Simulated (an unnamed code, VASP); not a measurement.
# Se: VASP beside the unnamed code, part 2 of 2

One calculation is typed for both programs; each brings its own data sets and cutoff. How far apart do they land?  The cell comes out of the VASP series on this material, whose earlier steps may have relaxed, scaled or displaced it; both programs get it as it stands.

VASP 6.6.1 and the unnamed code.

So far. Step 2 (VASP: band structure, HSE06): The run ends at a pressure of -1.11 GPa, with forces up to 0.66 eV/Å.

## 3. The unnamed code: band structure, HSE06

Level of this step: the unnamed code beside VASP: Kohn-Sham DFT, plane waves, HSE06 (unnamed code).

The unnamed code runs on its default PAW (the set named soft_2) files.

The same cell, functional, mesh and smearing now go to the unnamed code, which takes its cutoff from its data sets.

input.yaml

```yaml
crystal:
  lattice:
    - [4.355170062, 0.0, 0.0]
    - [-2.177585031, 3.771687911, 0.0]
    - [0.0, 0.0, 4.94945]
  atoms:
    - { symbol: Se, position: [0.2329604053, 0.0, 0.166666667] }
    - { symbol: Se, position: [0.0, 0.2329604053, 0.833333333] }
    - { symbol: Se, position: [0.7670395947, 0.7670395947, 0.5] }
hamiltonian:
  xc: { exchange: pbe, correlation: pbe, exx: { coeff: 0.25, omega: 0.2 } }
  pseudopotentials: { kind: paw }
kpoints:
  mp_grid: { grid: [4, 4, 4] }
  band_path:
    path:
      - [0.0, 0.0, 0.0]
      - [0.42857, 0.0, 0.0]
      - [0.40476, 0.19048, 0.0]
      - [0.19048, 0.19048, 0.0]
      - [0.0, 0.0, 0.07143]
      - [0.0, 0.0, 0.42857]
      - [0.0, 0.0, 0.5]
      - [0.42857, 0.0, 0.5]
      - [0.5, 0.0, 0.5]
      - [0.38095, 0.2381, 0.5]
      - [0.19048, 0.19048, 0.5]
      - [0.5, 0.0, 0.35714]
      - [0.33333, 0.33333, 0.0]
      - [0.33333, 0.33333, 0.5]
    npoints: 1
scf:
  occupations: { method: gaussian, width: 0.02 }
  n_extra_bands: 7
output:
  forces: true
  stress: true
  eigenvalues: true
```

On the command line:

```
$ dft run input.yaml --threads 4 --pin off --max-ram 9216MiB --backend cpu --events-out ev --progress --plain --runs-dir out
```

Numbers of over 12 decimals in the logs are rounded to 6 here.

The program printed:

```text
Warning: output.stress: scf.convergence.dr2_threshold = 1e-7 eV (the SCF's general default) is looser than the 3e-10 eV advised for a printed stress (1e-10 eV for each atom of the cell: 3). What an SCF threshold leaves in a stress goes as its square root, and in the free energy as the threshold itself, and one threshold admits the most on a small cell: [figures from the program's tests cut] Set scf.convergence.dr2_threshold to 3e-10 eV or tighter. The threshold is an SCF's pass mark: one that does not reach it within its budget of iterations ends unconverged, or closes short of it on a stop that the run arms, and scf.convergence.dr2_threshold's page says what that costs each kind of run
Warning: output.stress: scf.exx.energy_threshold = 1e-6 eV is looser than the 3e-8 eV advised for a stress under a hybrid functional (1e-8 eV for each atom of the cell: 3). Every SCF of the exchange loop can meet its threshold on dr2 while the loop round them stops early: no threshold on dr2 bounds what that leaves in the stress. Set scf.exx.energy_threshold to 3e-8 eV or tighter. The threshold is the loop's pass mark: a loop that does not reach it within its budget of cycles ends unconverged, and scf.exx.energy_threshold's page has the law
scf.n_extra_bands = 7 over 24 filled bands (N_el = 48.0): the run solves 31 bands
Engine: dft, x86_64-unknown-linux-gnu
Pseudopotentials: kind: paw
Pseudopotential: Se, paw, valence charge 16, recommended cutoff 420 eV (normal), Se.paw
Functional definition: unnamed
  parameter a_1 = 0.25
  parameter omega_1 = 0.2/angstrom
  exchange = pbe_x + (-a_1)*pbe_x_sr(omega_1) + a_1*exact_x_sr(omega_1)
  correlation = pbe_c
Crystal: 3 atoms, lattice volume = 81.301 Å³
Basis set: ecut = 420 eV, 1583 PW (Γ), exchange–correlation on 60×60×72 points (8 copies of the dense FFT grid, shifted against one another)
Bands: 31, of which v1, the nominal top of the filled ones, is band 24 counted from 1 (23 counted from 0)
Symmetry: 6 space group operations
Space group: P3221 (ITA 154), of the structure as read, at distance tolerance 4.3e-5 Å
k-points: 13 of 64 (time reversal used)
Non-local potential: Se, projectors of the file, l = 0: 2, l = 1: 2, l = 2: 3, l = 3: 1
PAW form: soft (Blöchl's): semilocal exchange-correlation on the pseudo side does not see the compensation charge
PAW frozen core: Se, regenerated for the run's functional, and the local potential with it (the file was generated under x = pbe(κ = 0.804, μ = 0.219515), c = pbe(β = 0.066725))
PAW one-centre angular grid: Se, 590 points (default); XC on 64 Gauss nodes
Initial density: superposition of atomic densities (neutral atoms: chi_scale 0, normalization atom), corrected by the library's trained network
Initial wavefunctions: pseudopotential atomic-orbital guess
Functional: x = pbe(κ = 0.804, μ = 0.219515), c = pbe(β = 0.066725), warm-up for x = pbe(κ = 0.804, μ = 0.219515) + 0.25 (exact − pbe) at short range (hse, ω = 0.2 Å⁻¹), c = pbe(β = 0.066725)
SCF iter   1: F=—  HF=-16407.210797 eV  |F-HF|=—  |Δ(HF+E_count)|=         —  Δρ=1.42e-3  dr2=1.16e-3  ethr=1.77e-3  ⟨swp⟩=7.9  Hψ=1644  notcnv=0
preconditioner: auto → none  [insulator: Δε(μ)=0.992 eV  Ē_g=11.666 eV  σ=0.020 eV  W_gap=1.00  n_scr=20 (ndim 8)  ℏωp=17.5 eV  f_vac=0.085  D(μ)=0.00/eV (n_scr^D=0)]
SCF iter   2: F=—  HF=-16407.211609 eV  |F-HF|=—  |Δ(HF+E_count)|=   8.11e-4  Δρ=6.43e-4  dr2=1.44e-4  ethr=2.41e-6  ⟨swp⟩=4.7  Hψ=1194  notcnv=0  defer=6
iter 3 solved again at ethr=2.37e-8 eV; its pass at ethr=2.99e-7 eV (dr2=1.14e-5 eV) is discarded
SCF iter   3: F=-16407.211992 eV  HF=-16407.211949 eV  |F-HF|=4.35e-5  |Δ(HF+E_count)|=   3.40e-4  Δρ=1.81e-4  dr2=1.14e-5  ethr=2.37e-8  ⟨swp⟩=2.6  Hψ=1638  notcnv=0  defer=3
SCF 1 stopped early in 3 iterations: F = -16407.211992 eV  dr2 = 1.14e-5
  greatest PAW one-centre occupation: 1.000 electrons in one spin orbital (limit 2), on the Se atom at site 2 (counted from 0), in its partial waves of l = 2
Initial density: handed on by an earlier stage of this run
Initial wavefunctions: those handed on with the density
Functional: x = pbe(κ = 0.804, μ = 0.219515) + 0.25 (exact − pbe) at short range (hse, ω = 0.2 Å⁻¹), c = pbe(β = 0.066725)
Exchange kernel: α = 0.2500, screened, ω = 0.2000 Å⁻¹, Wigner–Seitz truncation, v(0) = 1121.6375 eV·Å³, q-mesh 4×4×4, nearest image of the exchange supercell L = 17.42 Å, pair-density grid 18×18×24, without the augmentation charges, whose exchange is taken in its separable form by FFT convolution over the k-point mesh (sized by the pseudopotential files, 27×27×36 at the most), smooth part of the exact exchange by density-matrix convolution
Frozen-core exchange: fock
SCF iter   1: F=—  HF=-16411.370540 eV  |F-HF|=—  |Δ(HF+E_count)|=         —  Δρ=5.19e-3  dr2=1.16e-2  ethr=2.38e-7  ⟨swp⟩=8.5  Hψ=2033  notcnv=0
preconditioner: auto → none  [insulator: Δε(μ)=1.654 eV  Ē_g=13.102 eV  σ=0.020 eV  W_gap=1.00  n_scr=20 (ndim 8)  ℏωp=17.5 eV  f_vac=0.085  D(μ)=0.00/eV (n_scr^D=0)]
SCF iter   2: F=—  HF=-16411.356378 eV  |F-HF|=—  |Δ(HF+E_count)|=   1.42e-2  Δρ=2.30e-3  dr2=3.01e-3  ethr=2.38e-7  ⟨swp⟩=4.0  Hψ=1430  notcnv=0
SCF iter   3: F=—  HF=-16411.355639 eV  |F-HF|=—  |Δ(HF+E_count)|=   7.39e-4  Δρ=6.02e-4  dr2=2.02e-3  ethr=2.38e-7  ⟨swp⟩=3.0  Hψ=1031  notcnv=0
[...]
SCF iter   7: F=-16411.371014 eV  HF=-16411.371014 eV  |F-HF|=1.68e-8  |Δ(HF+E_count)|=   4.33e-6  Δρ=6.89e-6  dr2=2.09e-6  ethr=1.28e-8  ⟨swp⟩=4.0  Hψ=865  notcnv=0
SCF 2 stopped early in 7 iterations: F = -16411.371014 eV  dr2 = 2.09e-6
  Residual-converged pass: ⟨swp⟩=4.0  Hψ=1118  notcnv=0  max |occ|·‖R‖ = 5.9e-6 eV (tolerance 6.7e-6 eV)  dr2=2.08e-6  dr2_onsite=6.74e-9  max |Δocc| = 0.0e0
hybrid outer 1: dexx = +1.801e-2 eV, tail = 3.52e-4 eV
Exchange kernel: α = 0.2500, screened, ω = 0.2000 Å⁻¹, Wigner–Seitz truncation, v(0) = 1121.6375 eV·Å³, q-mesh 4×4×4, nearest image of the exchange supercell L = 17.42 Å, pair-density grid 18×18×24, without the augmentation charges, whose exchange is taken in its separable form by FFT convolution over the k-point mesh (sized by the pseudopotential files, 27×27×36 at the most), smooth part of the exact exchange by density-matrix convolution
Frozen-core exchange: fock
SCF iter   1: F=—  HF=-16411.371557 eV  |F-HF|=—  |Δ(HF+E_count)|=         —  Δρ=5.94e-5  dr2=1.48e-6  ethr=3.67e-6  ⟨swp⟩=2.8  Hψ=817  notcnv=0
preconditioner: auto → none  [insulator: Δε(μ)=1.716 eV  Ē_g=13.129 eV  σ=0.020 eV  W_gap=1.00  n_scr=20 (ndim 8)  ℏωp=17.5 eV  f_vac=0.087  D(μ)=0.00/eV (n_scr^D=0)]
SCF iter   2: F=—  HF=-16411.371561 eV  |F-HF|=—  |Δ(HF+E_count)|=   3.86e-6  Δρ=2.63e-5  dr2=4.63e-7  ethr=2.57e-9  ⟨swp⟩=4.0  Hψ=1415  notcnv=0
SCF iter   3: F=—  HF=-16411.371561 eV  |F-HF|=—  |Δ(HF+E_count)|=   1.84e-7  Δρ=3.65e-6  dr2=2.42e-7  ethr=4.54e-10  ⟨swp⟩=3.0  Hψ=1048  notcnv=0
SCF iter   4: F=—  HF=-16411.371562 eV  |F-HF|=—  |Δ(HF+E_count)|=   1.28e-6  Δρ=7.43e-6  dr2=3.52e-8  ethr=1.83e-11  ⟨swp⟩=4.4  Hψ=1497  notcnv=0  defer=1
SCF iter   5: F=—  HF=-16411.371562 eV  |F-HF|=—  |Δ(HF+E_count)|=   8.50e-9  Δρ=1.38e-6  dr2=4.73e-9  ethr=1.83e-11  ⟨swp⟩=3.0  Hψ=833  notcnv=0
SCF iter   6: F=—  HF=-16411.371562 eV  |F-HF|=—  |Δ(HF+E_count)|=   2.53e-8  Δρ=1.42e-6  dr2=1.61e-9  ethr=1.10e-12  ⟨swp⟩=4.2  Hψ=1239  notcnv=0  defer=2
SCF iter   7: F=-16411.371562 eV  HF=-16411.371562 eV  |F-HF|=3.64e-12  |Δ(HF+E_count)|=  6.11e-10  Δρ=1.36e-7  dr2=1.56e-10  ethr=1.10e-12  ⟨swp⟩=3.0  Hψ=1029  notcnv=0
SCF 3 converged in 7 iterations: F = -16411.371562 eV  dr2 = 1.56e-10
  Residual-converged pass: ⟨swp⟩=2.0  Hψ=707  notcnv=0  max |occ|·‖R‖ = 4.9e-7 eV (tolerance 5.4e-7 eV)  dr2=1.56e-10  dr2_onsite=7.85e-12  max |Δocc| = 0.0e0
  greatest PAW one-centre occupation: 1.000 electrons in one spin orbital (limit 2), on the Se atom at site 1 (counted from 0), in its partial waves of l = 2
hybrid outer 2: dexx = +1.843e-6 eV, tail = 9.12e-8 eV, Δε = 3.62e-3 eV (about 1.64e-4 eV left of the loop's levels), ΔF = 1.64e-2 eV/Å (tail 3.45e-3)
Exchange kernel: α = 0.2500, screened, ω = 0.2000 Å⁻¹, Wigner–Seitz truncation, v(0) = 1121.6375 eV·Å³, q-mesh 4×4×4, nearest image of the exchange supercell L = 17.42 Å, pair-density grid 18×18×24, without the augmentation charges, whose exchange is taken in its separable form by FFT convolution over the k-point mesh (sized by the pseudopotential files, 27×27×36 at the most), smooth part of the exact exchange by density-matrix convolution
Frozen-core exchange: fock
SCF iter   1: F=—  HF=-16411.371563 eV  |F-HF|=—  |Δ(HF+E_count)|=         —  Δρ=1.57e-6  dr2=1.20e-9  ethr=9.50e-10  ⟨swp⟩=7.8  Hψ=908  notcnv=0
preconditioner: auto → none  [insulator: Δε(μ)=1.717 eV  Ē_g=13.129 eV  σ=0.020 eV  W_gap=1.00  n_scr=20 (ndim 8)  ℏωp=17.5 eV  f_vac=0.087  D(μ)=0.00/eV (n_scr^D=0)]
SCF iter   2: F=-16411.371563 eV  HF=-16411.371563 eV  |F-HF|=7.28e-12  |Δ(HF+E_count)|=  8.80e-10  Δρ=3.50e-7  dr2=1.71e-10  ethr=2.21e-12  ⟨swp⟩=4.0  Hψ=1298  notcnv=0
SCF 4 converged in 2 iterations: F = -16411.371563 eV  dr2 = 1.71e-10
  Residual-converged pass: ⟨swp⟩=2.0  Hψ=550  notcnv=0  max |occ|·‖R‖ = 7.2e-7 eV (tolerance 7.5e-7 eV)  dr2=1.71e-10  dr2_onsite=3.01e-11  max |Δocc| = 0.0e0
hybrid outer 3: dexx = +9.235e-10 eV, tail = 4.36e-10 eV, Δε = 4.62e-5 eV (about 7.10e-6 eV left of the loop's levels), ΔF = 5.63e-4 eV/Å (tail 3.96e-4)
NSCF: frozen V_eff on 14 k-points
hybrid SCF converged: 3 outer / 16 inner (+3 warm-up), last move |dexx| = 9.24e-10 eV, tail = 4.36e-10 eV
Stability not checked: this state was not tested for a lower state beside it, because the functional holds exact exchange (a hybrid, or Hartree-Fock), whose exchange loop this test does not read (fock_operator; see scf.lower_state_search)
Free energy (F): -16411.371563 eV
Frozen-core exchange: fock
Harris-Foulkes:  -16411.371563 eV  (|F-HF|=7.28e-12)
Internal energy: -16411.371563 eV  (E = F + TS)
E sigma→0 (E₀):  -16411.371563 eV
Fermi energy:    7.383094 eV
--- Per-component energies (eV) ---
  E_band       = -1371.985479
  E_kinetic    = 347.882236
  E_local      = -7648.498150  (includes V_loc(G=0)·N_el)
  E_nonlocal   = -1784.645034
  E_hartree    = 3748.528548
  E_xc         = -248.921973
  E_vxc        = -233.227265  (∫ρ·V_xc dr)
  E_exx        = -204.741837  (= α·E_x^exact, valence–valence)
  E_paw        = -5591.304556  (= ΣΔE_a)
  E_vpaw       = 858.930909  (= ΣTr[D̂ρ^β])
  E_aug_tail   = -0.001793  (compensation charges beyond the density's cutoff)
  E_ewald      = -5026.455632
  E_core_change = -3.213371  (= ΣΔE_core)
  E_smearing   = -0.000000  (= −TS)
  E_closure    = 0.000000  (closes the sum)
  Σ components = -16411.371563   (vs F -16411.371563, Δ=0.00e0)
--- Forces (eV/Å), atoms counted from 1 ---
  atom   1  Se    -0.62257859     0.00000000     0.00000000
  atom   2  Se     0.31128929    -0.53916887    -0.00000000
  atom   3  Se     0.31128929     0.53916887     0.00000000
  max |Σ_I F_I| component: 2.31e-18 eV/Å
--- Stress (GPa, compression-positive) ---
       -0.736845       0.000000       0.000000
        0.000000      -0.736845       0.000000
        0.000000       0.000000      -1.215995
  P = ⅓ Tr σ = -0.8966 GPa (-8.966 kbar)
--- Band table (eV; the first three rows and the last of 13) ---
  k-point 0: bands = [... 20 lower, 2.5276, 4.1818, 4.1818, 5.8382, 9.0840, 9.0840, 9.2693, 13.6863, ... 3 higher]
  k-point 1: bands = [... 20 lower, 2.8610, 4.2276, 4.7029, 5.4256, 8.5581, 8.7067, 8.7448, 14.0658, ... 3 higher]
  k-point 2: bands = [... 20 lower, 2.9043, 4.6695, 4.6695, 5.1345, 8.2414, 8.2414, 8.4559, 13.7099, ... 3 higher]
  k-point 12: bands = [... 20 lower, 1.4289, 5.2842, 5.6793, 5.9030, 8.6622, 9.7322, 10.1247, 13.7936, ... 3 higher]
```

Wall time 51 s (4 threads of Intel Xeon at 2.60GHz (Ice Lake), shared host); peak memory 1.1 GiB.

## 4. Differences

Known differences besides the PAW data sets themselves: exact exchange at q = 0 is treated differently, which shows on coarse meshes; VASP keeps PBE cores, the unnamed code makes them for the functional; the data sets hold 48 valence electrons in the unnamed code (default PAW (the set named soft_2) files) and 18 in VASP; the cutoff is 420 eV in the unnamed code and 400 eV in VASP; VASP takes a coarser grid for exact exchange (PRECFOCK = Fast). Total energies have different zeros and are not compared.

Compared:

```csv
quantity,unnamed code,VASP,difference
pressure (GPa),-0.90,-1.11,+0.21
gap over the path points (eV),1.712,1.724,-0.012
```

Forces (eV/Å; atoms numbered as in POSCAR):

```csv
atom,"unnamed code x, y, z","VASP x, y, z"
Se1,"-0.623, 0.000, 0.000","-0.659, 0.000, 0.000"
Se2,"0.311, -0.539, 0.000","0.329, -0.571, 0.000"
Se3,"0.311, 0.539, 0.000","0.329, 0.571, 0.000"
```

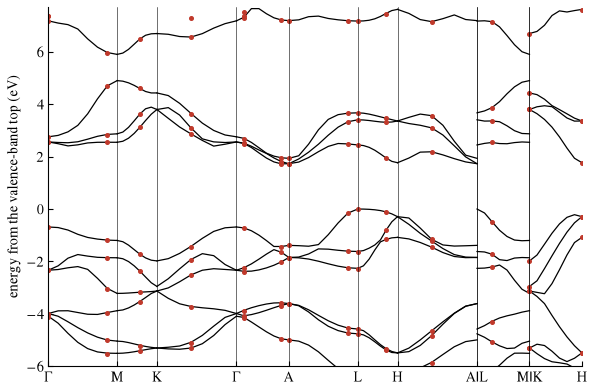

Bands from VASP (lines) and levels from the unnamed code (dots). Dots without a line are higher empty bands that the VASP plot leaves out.

Levels at points of the path, from each program's valence-band top (eV; 4 filled, then empty):

```csv
k (reciprocal lattice),unnamed code,VASP
0.000 0.000 0.000,-4.00 -2.34 -2.34 -0.69 2.56 2.56 2.75,-3.99 -2.34 -2.34 -0.69 2.56 2.56 2.76
0.429 0.000 0.000,-3.97 -3.04 -1.86 -1.19 2.54 2.84 4.71,-3.95 -3.03 -1.86 -1.19 2.55 2.85 4.70
0.405 0.190 0.000,-3.54 -3.18 -2.38 -1.73 3.12 3.62 4.60,-3.53 -3.17 -2.37 -1.72 3.12 3.62 4.60
0.190 0.190 0.000,-3.73 -2.52 -1.93 -1.43 2.87 3.10 3.64,-3.72 -2.51 -1.92 -1.43 2.87 3.10 3.65
0.000 0.000 0.071,-3.88 -2.38 -2.25 -0.72 2.50 2.51 2.68,-3.87 -2.38 -2.24 -0.72 2.50 2.51 2.70
0.000 0.000 0.429,-3.59 -2.02 -1.66 -1.43 1.71 1.80 1.95,-3.58 -2.02 -1.65 -1.43 1.72 1.81 1.96
0.000 0.000 0.500,-3.62 -1.85 -1.85 -1.39 1.72 1.72 1.93,-3.61 -1.85 -1.85 -1.39 1.73 1.73 1.93
0.429 0.000 0.500,-4.55 -2.25 -1.61 -0.16 2.49 3.33 3.66,-4.54 -2.24 -1.61 -0.16 2.48 3.33 3.66
0.500 0.000 0.500,-4.59 -2.27 -1.63 0.00 2.46 3.40 3.67,-4.58 -2.26 -1.62 0.00 2.44 3.40 3.67
0.381 0.238 0.500,-5.35 -1.16 -0.81 -0.11 1.95 3.31 3.46,-5.33 -1.16 -0.80 -0.11 1.95 3.31 3.46
```

The forces differ by 21 meV/Å r.m.s., which is 5.5 % of the r.m.s. force of 0.38 eV/Å (both taken over all components). Among the levels compared (up to four filled and three empty ones at each point), filled levels agree within 19 meV and empty ones within 14 meV.

## 5. What moves the difference

The difference is large enough to ask for its cause, so further runs change the set-up of one program at a time, as the table lists.

```csv
run,r.m.s. force difference (% of the r.m.s. force)
as above,5.5
"cores kept as stored, as VASP does",5.2
The unnamed code's larger PAW set (cutoff 580 eV),4.9
```

Wall times of the further runs, in the table's order: the unnamed code 41 s and the unnamed code 2.9 min, on 4 threads of Intel Xeon at 2.60GHz (Ice Lake), shared host.

## 6. What came out

* r.m.s. force difference (band structure, HSE06): 5.5 % of the r.m.s. force

The r.m.s. force difference is 5.5 % of the r.m.s. force (band structure, HSE06), beyond the 3 % picked in this series as the mark of a large difference. For band structure, HSE06: no further run halves the r.m.s. force difference; only the unnamed code's side was varied. 1 further run on this material is not shown. How closely two codes agree says nothing of how well the functional describes the real material.

[Lines on the potential files, build, host, timing and source positions are cut from VASP's logs without a mark.]

[Logs are printed without paths, hosts, clocks, repeated set-up lines and the standing remarks that a program may print on its own settings, such as how far it seeks lower states.]

[Hosts, paths, dates, database ids (printed as entryN), source tags and the programs' standing remarks are cut or masked in the printed files.]
